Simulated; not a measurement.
System: Eu$_{2}$HfTiO$_{6}$, space group Fm-3m, 10 atoms in the cell.

```yaml
crystal:
  lattice:
    - [0.00000, 4.05463, 4.05463]
    - [4.05463, 0.00000, 4.05463]
    - [4.05463, 4.05463, 0.00000]
  atoms:
    - { symbol: Eu, position: [0.25000, 0.25000, 0.25000] }
    - { symbol: Eu, position: [0.75000, 0.75000, 0.75000] }
    - { symbol: Hf, position: [0.00000, 0.00000, 0.00000] }
    - { symbol: O, position: [0.74507, 0.25493, 0.25493] }
    - { symbol: O, position: [0.25493, 0.74507, 0.74507] }
    - { symbol: O, position: [0.25493, 0.74507, 0.25493] }
    - { symbol: O, position: [0.74507, 0.25493, 0.74507] }
    - { symbol: O, position: [0.25493, 0.25493, 0.74507] }
    - { symbol: O, position: [0.74507, 0.74507, 0.25493] }
    - { symbol: Ti, position: [0.50000, 0.50000, 0.50000] }
```

Level of theory: DFT PBE+U, scalar-relativistic, plane waves, PAW, Ueff = 6 eV on Eu f; Ueff = 4 eV on Ti d, spin-polarised, 4×4×4 k mesh, 420 eV cutoff.

How will the Eu f shell be filled?

Counting eigenvalues over 0.6 as filled, Eu has 7 filled f states (f⁷), 7 up and 0 down; the eigenvalues sum to 7.0.

The run may have settled in a state above the lowest, so this need not be the ground state. The atoms aren't at rest in this cell (largest force 0.4 eV/Å), so the relaxed material can differ. The k mesh is coarse for this system. Spin-orbit coupling is left out, which matters for Hf and Eu. Open shells can settle in several states, and this one need not be the lowest.

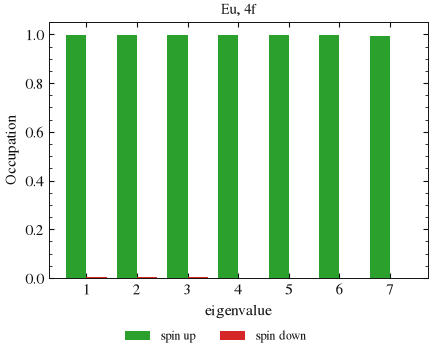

Eigenvalues of the local occupation matrix of the f shell (Löwdin-orthogonalised atomic projectors).

Cost: the PBE+U single point behind this (10 atoms in its input) needed 8.9 s on 8 threads of Arm Neoverse N1, with a peak memory of 0.82 GiB. Launch command: `dft run input.yaml --threads 8 --pin off --max-ram 14336MiB --backend cpu --events-out ev --progress --plain --runs-dir out`. The host was shared with other jobs. The program was a development build.
